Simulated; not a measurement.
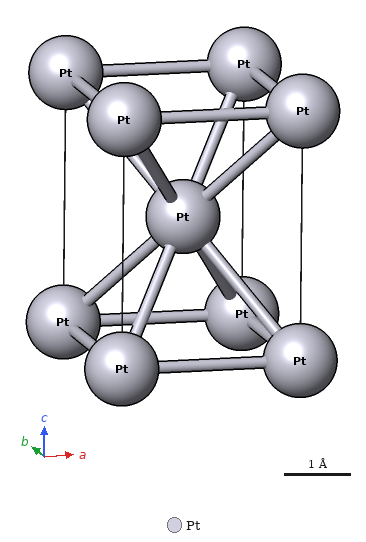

Fig. 1: The structure as given in the input (ball-and-stick view of the reduced cell, seen slightly off an axis). Near neighbours in the crystal (not all of them lie inside the picture): Pt has 12 Pt at 2.74 to 2.87 Å.

## Run report: Pt, single-point calculation

Pt (2 atoms in the cell), computed with DFT PBE, scalar-relativistic, plane waves, PAW, no spin polarisation.

The structure derives from an entry of the Crystallography Open Database. It belongs to a series of runs on one base structure; here: band edges of the strained film's bulk.

### Input
```yaml
crystal:
  lattice:
    - [4.0625998114, -3.662e-07, 0.0021157074]
    - [-5.178e-07, 5.7453841867, 0.0019886781]
    - [-2.0305889737, 1.4368188378, 1.3717487684]
  atoms:
    - { symbol: Pt, position: [0.0, 0.5, 0.0] }
    - { symbol: Pt, position: [0.0, 0.0, 0.0] }
basis:
  ecutwfc: 420
kpoints:
  mp_grid: { grid: [9, 6, 25] }
hamiltonian:
  xc: pbe
scf:
  occupations: { method: gaussian, width: 0.1 }
output:
  forces: true
  stress: true
  eigenvalues: true
```

Command:
```bash
dft run input.yaml --threads 4 --pin off --max-ram 10240MiB --backend cpu --events-out ev --progress --plain --runs-dir out
```

### Output
```
basis.fft_grid_basis auto: the FFT boxes are laid along the combinations [[1, 0, 1], [-1, 1, -2], [0, 0, 1]] of the cell's own vectors, 2.843, 3.972 and 2.841 Å long. The dense box has 20×30×20 points. Along the cell's own vectors, as sized, it would have 30×40×20, 2.00 times as many. basis.fft_grid_basis: typed keeps the cell's own vectors: state it where this run's energies or levels are differenced outside the engine with another run's, or held beside a run that keeps those vectors.
Engine: dft, x86_64-unknown-linux-gnu
Pseudopotentials: kind: paw
Pseudopotential: Pt, paw, valence charge 18, recommended cutoff 420 eV (normal), Pt.paw
Functional definition: PBE
  parameter kappa = 0.804
  parameter beta = 0.06672455060314922
  exchange = pbe_x(kappa = kappa, mu = beta*pi^2/3)
  correlation = pbe_c(beta = beta)
Crystal: 2 atoms, lattice volume = 32.031 Å³
Basis set: ecut = 420 eV, 637 PW (Γ), FFT grids on a1+a3, −a1+a2−2a3, a3, exchange–correlation on 40×60×40 points (8 copies of the dense FFT grid, shifted against one another)
Bands: 22, of which v1, the nominal top of the filled ones, is band 18 counted from 1 (17 counted from 0)
Symmetry: 4 space group operations
Space group: P-1 (ITA 2), of the structure as read, at distance tolerance 3.2e-5 Å
k-points: 676 of 1350
Non-local potential: Pt, projectors of the file, l = 0: 3, l = 1: 2, l = 2: 2, l = 3: 1
PAW form: soft (Blöchl's): semilocal exchange-correlation on the pseudo side does not see the compensation charge
PAW one-centre angular grid: Pt, 590 points (default); XC on 64 Gauss nodes
Initial density: superposition of atomic densities (neutral atoms: chi_scale 0, normalization atom), corrected by the library's trained network
Initial wavefunctions: pseudopotential atomic-orbital guess
Functional: x = pbe(κ = 0.804, μ = 0.2195149727645171), c = pbe(β = 0.06672455060314922)
SCF iter   1: F=—  HF=-25046.005647 eV  |F-HF|=—  |Δ(HF+E_count)|=         —  Δρ=4.19e-3  dr2=1.02e-3  ethr=1.77e-3  ⟨swp⟩=4.9  Hψ=56740  notcnv=0
preconditioner: auto → Kerker (q_TF=auto, 2.782 Å⁻¹)  [metal: Δε(μ)=0.001 eV  Ē_g=8.797 eV  σ=0.100 eV  W_gap=0.00  n_scr=14 (ndim 8)  ℏωp=29.3 eV  f_vac=0.000  D(μ)=3.77/eV (n_scr^D=48)]
SCF iter   2: F=—  HF=-25046.007822 eV  |F-HF|=—  |Δ(HF+E_count)|=   2.17e-3  Δρ=2.24e-3  dr2=2.92e-4  ethr=2.83e-6  ⟨swp⟩=3.2  Hψ=34237  notcnv=0
SCF iter   3: F=—  HF=-25046.008111 eV  |F-HF|=—  |Δ(HF+E_count)|=   2.90e-4  Δρ=1.79e-4  dr2=3.88e-6  ethr=8.10e-7  ⟨swp⟩=2.1  Hψ=20159  notcnv=0
SCF iter   4: F=—  HF=-25046.008096 eV  |F-HF|=—  |Δ(HF+E_count)|=   1.56e-5  Δρ=4.69e-5  dr2=4.77e-7  ethr=1.08e-8  ⟨swp⟩=2.3  Hψ=22526  notcnv=0
iter 5 did not close the SCF: its close was put off for the readings that it lacked (scf_convergence_deferred on its scf_iter line)
SCF iter   5: F=-25046.008096 eV  HF=-25046.008096 eV  |F-HF|=1.09e-11  |Δ(HF+E_count)|=   5.80e-8  Δρ=1.21e-5  dr2=3.97e-8  ethr=1.32e-9  ⟨swp⟩=1.1  Hψ=15843  notcnv=0
SCF iter   6: F=-25046.008096 eV  HF=-25046.008096 eV  |F-HF|=3.38e-10  |Δ(HF+E_count)|=   1.80e-9  Δρ=2.47e-6  dr2=7.69e-10  ethr=1.10e-10  ⟨swp⟩=2.3  Hψ=44959  notcnv=0
SCF 1 converged in 6 iterations: F = -25046.008096 eV  dr2 = 7.69e-10
  greatest PAW one-centre occupation: 1.000 electrons in one spin orbital (limit 2), on the Pt atom at site 1 (counted from 0), in its partial waves of l = 0
```

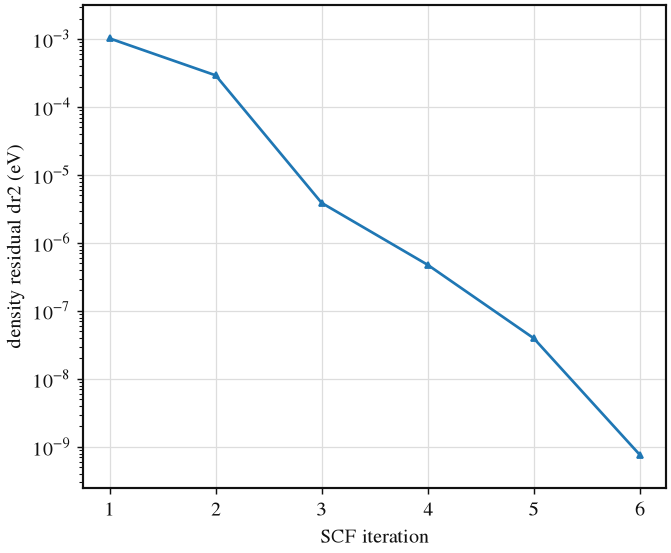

Fig. 2: Convergence of the self-consistent field: density residual dr2 against the SCF iteration. The residual falls at every step.

```
SCF converged after 6 iterations
Free energy (F): -25046.008096 eV
Harris-Foulkes:  -25046.008096 eV  (|F-HF|=3.38e-10)
Internal energy: -25045.989094 eV  (E = F + TS)
E sigma→0 (E₀):  -25045.998595 eV
Entropy (-TS):   -0.019001 eV (-9.501 meV/atom)
Fermi energy:    21.582128 eV
--- Per-component energies (eV) ---
  E_band       = -311.802536
  E_kinetic    = 1272.592553
  E_local      = -3083.427029  (includes V_loc(G=0)·N_el)
  E_nonlocal   = 399.704480
  E_hartree    = 1140.038760
  E_xc         = -522.556949
  E_vxc        = -604.321712  (∫ρ·V_xc dr)
  E_paw        = -18907.704513  (= ΣΔE_a)
  E_vpaw       = -576.428842  (= ΣTr[D̂ρ^β])
  E_aug_tail   = 0.000422  (compensation charges beyond the density's cutoff)
  E_ewald      = -5344.636820
  E_smearing   = -0.019001  (= −TS)
  E_closure    = 0.000000  (closes the sum)
  Σ components = -25046.008096   (vs F -25046.008096, Δ=0.00e0)
--- Forces (eV/Å), atoms counted from 1 ---
  atom   1  Pt     0.00000000    -0.00000000     0.00000000
  atom   2  Pt     0.00000000     0.00000000     0.00000000
  max |Σ_I F_I| component: 6.31e-30 eV/Å
--- Stress (GPa, compression-positive) ---
       -7.304289       0.036044       0.032503
        0.036044      -7.532476       0.011238
        0.032503       0.011238      -0.079883
  P = ⅓ Tr σ = -4.9722 GPa (-49.722 kbar)
--- Band table (eV; the first three rows and the last of 676) ---
  k-point 0: bands = ["-76.6977", "-76.6630", "-31.1176", "-30.8647", "-30.8627", "-30.7463", "-30.7273", "-30.7028", "12.0144", "15.1467", "15.5612", "17.9166", "17.9823", "18.4948", "19.9932", "20.2620", "21.5324", "21.9166", "22.1724", "23.6335", "30.0799", "32.6001"]
  k-point 1: bands = ["-76.6964", "-76.6638", "-31.1022", "-30.8652", "-30.8643", "-30.7658", "-30.7312", "-30.7036", "12.1906", "15.2402", "15.6478", "18.0373", "18.0436", "18.3866", "19.9881", "20.1606", "21.4458", "21.4804", "21.8243", "23.6859", "30.4461", "32.7077"]
  k-point 2: bands = ["-76.6928", "-76.6659", "-31.0610", "-30.8688", "-30.8654", "-30.8196", "-30.7431", "-30.7061", "12.6988", "15.5088", "15.8971", "18.1033", "18.2245", "18.3571", "19.8944", "20.0115", "20.0757", "21.2136", "21.5688", "23.6159", "31.0540", "32.9761"]
  k-point 675: bands = ["-76.6766", "-76.6698", "-31.1399", "-31.0448", "-30.8079", "-30.8008", "-30.7636", "-30.7593", "14.8407", "15.0591", "17.8456", "17.8670", "18.3527", "18.4781", "19.9468", "20.0455", "21.2599", "21.6899", "21.9412", "22.4212", "27.9141", "28.0509"]
```

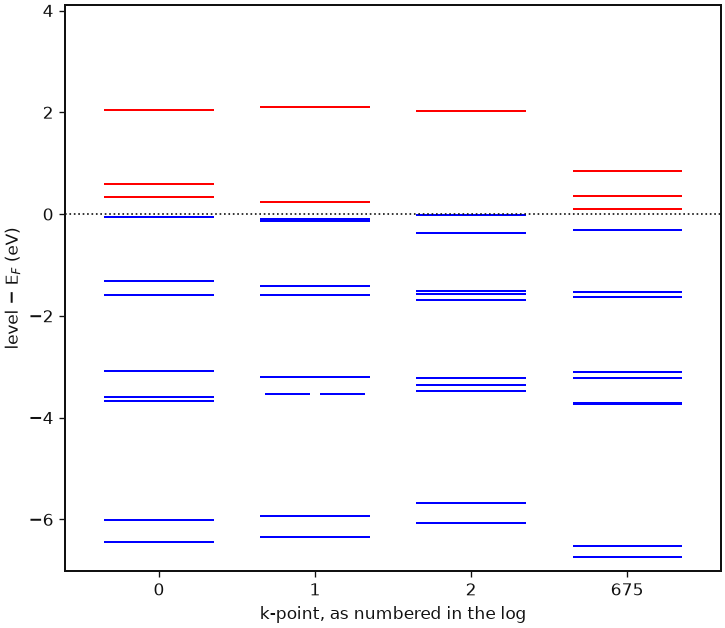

Fig. 3: Kohn–Sham levels near the Fermi level (dotted) at the few k-points that the log prints; levels within 0.02 eV of each other stand side by side. The system is metallic on the full mesh.

### Key numbers

```csv
quantity,value
outcome,converged
space group (tolerance 0.01 Å),Immm (71)
electrons treated,36
free energy,−25046.0081 eV
Fermi energy,21.582 eV
gap on the k-point mesh,none (metallic)
pressure,−4.97 GPa
largest force (length of the vector),under 0.001 eV/Å
hardware,"4 threads of Intel Xeon @ 2.50GHz (Skylake/Cascade Lake), 189 GiB of memory available, shared host"
wall time,29 s (CPU time 42 s)
peak memory,0.64 GiB
```

### Notes

Spin–orbit coupling is left out, which matters for Pt.
